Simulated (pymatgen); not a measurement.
# CaCu with part of its Cu replaced by Co

CaCu in the monoclinic space group P2₁/m, a = 5.787 Å, b = 4.188 Å, c = 19.558 Å and β = 94.6° (computed by DFT). Kinematic patterns for neutrons of 1.494 Å, with 30 % of the Cu atoms replaced at random by Co. Each pattern is scaled to its strongest line.

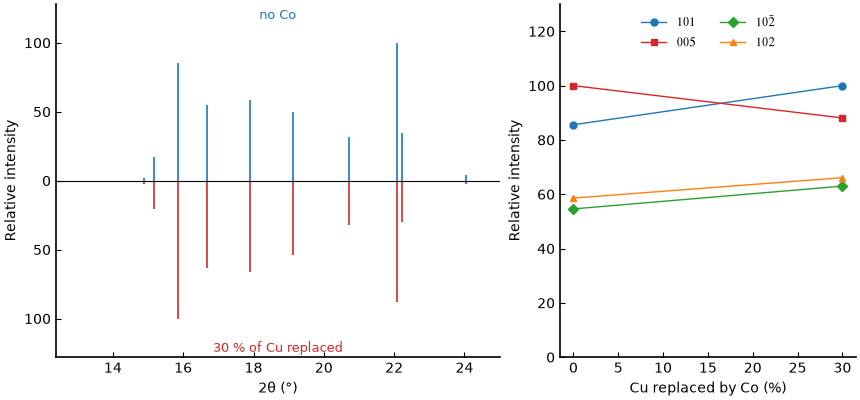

(101) at 15.86° changes most, from 86 % of the strongest line to 100 %. For neutrons Cu has a scattering length of 7.7 fm and Co one of 2.5 fm, so the site's average goes to 6.1 fm. The cell was kept fixed, so the lines stay where they are; in a real solid solution the lattice constants would change too and shift them. The run says nothing on whether this crystal structure is the stable one.

Wall times of the underlying runs (pymatgen, neutron powder pattern, CaCu): 2 runs, 1.4 s each, on 1 thread of Arm Neoverse V1, shared host.
